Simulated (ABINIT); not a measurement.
**Quasiparticle gap of MgTe (Fm-3m) in ABINIT**

How does a plane-wave GW calculation on MgTe (Fm-3m) run from the first input to the gap?

Program: ABINIT 10.8.3. Level of theory: LDA and many-body steps on it, plane waves. Results are calculated unless marked as measured.

## 1. Set-up

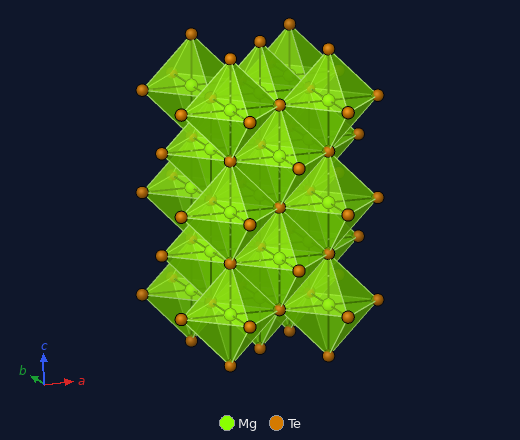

The cell as given, slightly off an axis (magnesium green, tellurium orange). 1×1×2 cells are drawn. This picture shows the conventional cell, with its axes. Some periodic images of atoms are drawn too.

The cell and positions are those that the Materials Project relaxed with its own functionals (PBE, PBE+U or r2SCAN), kept fixed. This is not the form that MgTe usually takes at ambient conditions. Spin-orbit coupling is left out unless a step names it.

## 2. Ground state

This step: ABINIT 10.8.3; DFT, LDA, plane waves, norm-conserving pseudopotentials.

The ground-state density comes first.

run.abi

```
acell 3*1.0 Angstrom
rprim 
  -0.000000000000 2.972395220000 2.972395220000
  2.972395220000 0.000000000000 2.972395220000
  2.972395220000 2.972395220000 0.000000000000
ntypat 2
znucl 12 52
natom 2
typat 1 2
xred 
  0.000000000000 0.000000000000 0.000000000000
  0.500000000000 0.500000000000 0.500000000000
pp_dirpath "pseudos"
pseudos "Mg.upf, Te.upf"
ecut 39
ngkpt 6 6 6
nshiftk 1
shiftk 0 0 0
kptopt 1
chksymbreak 0
nband 22
occopt 1
tolvrs 1e-10
nstep 60
prtwf 0
optforces 0
optstress 0
indata_prefix "in"
outdata_prefix "out"
tmpdata_prefix "tmp"
```

Run with:

```
OMP_NUM_THREADS=1 mpirun -n 8 abinit run.abi > log
```

Numbers of over 12 decimals in the logs are rounded to 6 here.

Log:

```text
.Version 10.8.3 of ABINIT. v10.8.2 released Aug 2026.

 Symmetries : space group Fm -3 m (#225); Bravais cF (face-center cubic)
================================================================================
 Values of the parameters that define the memory need of the present run
     intxc =       0    ionmov =       0      iscf =       7    lmnmax =       6
     lnmax =       6     mgfft =      48  mpssoang =       3    mqgrid =    3001
     natom =       2  nloc_mem =       1    nspden =       1   nspinor =       1
    nsppol =       1      nsym =      48    n1xccc =    2501    ntypat =       2
    occopt =       1   xclevel =       1
-    mband =          22        mffmem =           1         mkmem =           2
       mpw =        4152          nfft =      110592          nkpt =          16
================================================================================
  Rough estimation (10% accuracy) of disk space for files :
================================================================================

--------------------------------------------------------------------------------
------------- Echo of variables that govern the present computation ------------
--------------------------------------------------------------------------------
 -outvars: echo values of preprocessed input variables --------
            acell      1.8897261259E+00  1.8897261259E+00  1.8897261259E+00 Bohr

      chksymbreak           0
             ecut      3.90000000E+01 Hartree
-          fftalg         312

              ixc       -1012
              kpt      0.00000000E+00  0.00000000E+00  0.00000000E+00
                       1.66666667E-01  0.00000000E+00  0.00000000E+00
                       3.33333333E-01  0.00000000E+00  0.00000000E+00
                       5.00000000E-01  0.00000000E+00  0.00000000E+00
                       1.66666667E-01  1.66666667E-01  0.00000000E+00
                       3.33333333E-01  1.66666667E-01  0.00000000E+00
                       5.00000000E-01  1.66666667E-01  0.00000000E+00
                      -3.33333333E-01  1.66666667E-01  0.00000000E+00
                      -1.66666667E-01  1.66666667E-01  0.00000000E+00
   [... 5 further rows ...]
                      -3.33333333E-01  3.33333333E-01  1.66666667E-01
                      -3.33333333E-01  5.00000000E-01  1.66666667E-01
         kptrlatt        6    0    0      0    6    0      0    0    6
          kptrlen      4.76619350E+01
P           mkmem           2
            natom           2
            nband          22
            ngfft          48      48      48
             nkpt          16
            nstep          60
             nsym          48
           ntypat           2
              occ      2.000000  2.000000  2.000000  2.000000  2.000000  2.000000
                       2.000000  2.000000  2.000000  2.000000  2.000000  2.000000
                       2.000000  2.000000  2.000000  2.000000  2.000000  0.000000
                       0.000000  0.000000  0.000000  0.000000
        optforces           0
        optstress           0
            prtwf           0
            rprim     -0.0000000000E+00  2.9723952200E+00  2.9723952200E+00
[...]
spgroup         225

           tolvrs      1.00000000E-10

             xred      0.0000000000E+00  0.0000000000E+00  0.0000000000E+00
[...]
znucl       12.00000   52.00000

================================================================================

 chkinp: Checking input parameters for consistency.

================================================================================
== DATASET  1 ==================================================================
-   mpi_nproc: 8, omp_nthreads: 1 (-1 if OMP is not activated)

--- !DatasetInfo
iteration_state: {dtset: 1, }
dimensions: {natom: 2, nkpt: 16, mband: 22, nsppol: 1, nspinor: 1, nspden: 1, mpw: 4152, }
cutoff_energies: {ecut:  39.0, pawecutdg:  -1.0, }
electrons: {nelect:   3.40000000E+01, charge:   0.00000000E+00, occopt:   1.00000000E+00, tsmear:   1.00000000E-02, }

 Real(R)+Recip(G) space primitive vectors, cartesian coordinates (Bohr,Bohr^-1):
 R(1)=  0.0000000  5.6170129  5.6170129  G(1)= -0.0890153  0.0890153  0.0890153
 R(2)=  5.6170129  0.0000000  5.6170129  G(2)=  0.0890153 -0.0890153  0.0890153
 R(3)=  5.6170129  5.6170129  0.0000000  G(3)=  0.0890153  0.0890153 -0.0890153
 Unit cell volume ucvol=  3.5444288E+02 bohr^3
 Angles (23,13,12)=  6.00000000E+01  6.00000000E+01  6.00000000E+01 degrees

 getcut: wavevector=  0.0000  0.0000  0.0000  ngfft=  48  48  48
         ecut(hartree)=     39.000   => boxcut(ratio)=   2.14943

--- Pseudopotential description ------------------------------------------------
- Mg Generated using ONCVPSP code by D. R. Hamann
- 12.00000  10.00000  180309                  znucl, zion, pspdat
12 -1012 1 -1 1510                            pspcod,pspxc,lmax,lloc,mmax
     nproj     2     2     0
  pspatm : epsatm=    9.23542517
         --- l  ekb(1:nproj) -->
[...]
pspatm: atomic psp has been read  and splines computed

- Te Generated using ONCVPSP code by D. R. Hamann
- 52.00000  24.00000  180309                  znucl, zion, pspdat
12 -1012 2 -1 1278                            pspcod,pspxc,lmax,lloc,mmax
     nproj     2     2     2
  pspatm : epsatm=   29.40961451
         --- l  ekb(1:nproj) -->
[...]
2   -3.464597   -1.010459
 pspatm: atomic psp has been read  and splines computed

   1.31393135E+03                                ecore*ucvol(ha*bohr**3)
--------------------------------------------------------------------------------

_setup2: Arith. and geom. avg. npw (full set) are    4120.144    4120.125

================================================================================

--- !BeginCycle
iteration_state: {dtset: 1, }
solver: {iscf: 7, nstep: 60, nline: 4, wfoptalg: 0, }
tolerances: {tolvrs: 1.00E-10, }

     iter   Etot(hartree)      deltaE(h)  residm     vres2
 ETOT  1  -340.10017273639    -3.401E+02 6.089E-01 9.909E+01
 ETOT  2  -340.29233192113    -1.922E-01 5.504E-03 1.113E+01
 ETOT  3  -340.29456292136    -2.231E-03 5.418E-04 1.210E+00
 ETOT  4  -340.29471305073    -1.501E-04 9.998E-05 1.724E-02
 ETOT  5  -340.29471456867    -1.518E-06 1.145E-04 5.405E-03
 ETOT  6  -340.29471564185    -1.073E-06 3.288E-05 6.785E-05
 ETOT  7  -340.29471565121    -9.363E-09 2.285E-05 1.318E-05
 ETOT  8  -340.29471565484    -3.625E-09 1.901E-05 2.856E-07
 ETOT  9  -340.29471565494    -1.069E-10 8.970E-06 8.091E-10
 ETOT 10  -340.29471565492     2.012E-11 1.247E-05 6.895E-13

 At SCF step   10       vres2   =  6.89E-13 < tolvrs=  1.00E-10 =>converged.

--- !ResultsGS
iteration_state: {dtset: 1, }
comment   : Summary of ground state results
lattice_vectors:
- [ -0.0000000,   5.6170129,   5.6170129, ]
- [  5.6170129,   0.0000000,   5.6170129, ]
- [  5.6170129,   5.6170129,   0.0000000, ]
lattice_lengths: [   7.94366,    7.94366,    7.94366, ]
lattice_angles: [ 60.000,  60.000,  60.000, ] # degrees, (23, 13, 12)
lattice_volume:   3.5444288E+02
convergence: {deltae:  2.012E-11, res2:  6.895E-13, residm:  1.247E-05, diffor:  0.000E+00, }
etotal    :  -3.40294716E+02
entropy   :   0.00000000E+00
fermie    :   1.99322372E-01
cartesian_stress_tensor: null
pressure_GPa: null
xred      :
- [  0.0000E+00,   0.0000E+00,   0.0000E+00, Mg]
- [  5.0000E-01,   5.0000E-01,   5.0000E-01, Te]
cartesian_forces: null
force_length_stats: {min: null, max: null, mean: null, }

 Integrated electronic density in atomic spheres:
 ------------------------------------------------
 Atom  Sphere_radius  Integrated_density
    1        2.00000          8.24647721
    2        2.00000         20.00028012
================================================================================

 ----iterations are completed or convergence reached----

 Mean square residual over all n,k,spin=   36.559E-09; max=  12.466E-06
 reduced coordinates (array xred) for    2 atoms
       0.000000000000      0.000000000000      0.000000000000
       0.500000000000      0.500000000000      0.500000000000
 rms dE/dt=  0.0000E+00; max dE/dt=  0.0000E+00; dE/dt below (all hartree)
    1       0.000000000000      0.000000000000      0.000000000000
    2       0.000000000000      0.000000000000      0.000000000000

 cartesian coordinates (angstrom) at end:
    1      0.000000     0.000000     0.000000
    2      2.972395     2.972395     2.972395
 length scales=  1.889726125908  1.889726125908  1.889726125908 bohr
              =  1.000000000000  1.000000000000  1.000000000000 angstroms
 prteigrs : about to open file out_EIG
 Fermi (or HOMO) energy (hartree) =   0.19932   Average Vxc (hartree)=  -0.36387
 Eigenvalues (hartree) for nkpt=  16  k points:
 kpt#   1, nband= 22, wtk=  0.00463, kpt=  0.0000  0.0000  0.0000 (reduced coord)
  -5.60446   -3.77398   -3.77398   -3.77398   -2.57262   -1.37475   -1.37475   -1.37475
  -1.10918   -1.10918   -1.10872   -1.10872   -1.10872   -0.22279    0.19932    0.19932
   0.19932    0.27283    0.42255    0.42255    0.42255    0.50444
 prteigrs : prtvol=0 or 1, do not print more k-points.

--- !EnergyTerms
iteration_state     : {dtset: 1, }
comment             : Components of total free energy in Hartree
kinetic             :  1.28177270705748E+02
hartree             :  1.19803610218602E+02
xc                  : -4.43254895368545E+01
Ewald energy        : -1.61226198376923E+02
psp_core            :  3.70703267642045E+00
local_psp           : -3.52513428852049E+02
non_local_psp       : -3.39175124898662E+01
total_energy        : -3.40294715654922E+02
total_energy_eV     : -9.25989094515236E+03
band_energy         : -5.79962209525825E+01

== END DATASET(S) ==============================================================
================================================================================

 -outvars: echo values of variables after computation  --------
           etotal     -3.4029471565E+02
            nband          22
             nkpt          16
          spgroup         225
 [... the other variables as echoed above ...]

 Calculation completed.
```

Elapsed: 8.8 s, on 8 MPI ranks of Arm Neoverse V1, shared host; peak memory 0.63 GiB.

This step gave:

```
total energy               : -9259.8909 eV
gap                        : 0.3557 eV
k of the valence top       : 0, 0, 0
k of the conduction bottom : 0.5, 0.5, 0
least direct gap           : 2.000 eV
```

The gap is indirect, with the least direct gap 1.64 eV higher.

[end of part 1 of 3]

[Paths, hosts, dates, memory and timing lines, banners, echoed tables and standing remarks are left out of the program output.]

[Logs are printed without paths, hosts, clocks, repeated set-up lines and the standing remarks that a program may print on its own settings, such as how far it seeks lower states.]

[Runs of the session that timed out or met a known fault of the program may be left out.]

[Hosts, paths, dates, database ids (printed as entryN), source tags and the programs' standing remarks are cut or masked in the printed files.]

[G0W0 gaps are taken among the corrected bands and points alone; a level outside them can change the order at an edge.]

[Where the unnamed code stands beside ABINIT at settings called matched, ABINIT's density can come from a denser mesh and the files from another edition; pairs whose starting gaps differed by over 0.03 eV were left out, so agreement reads better than it is.]
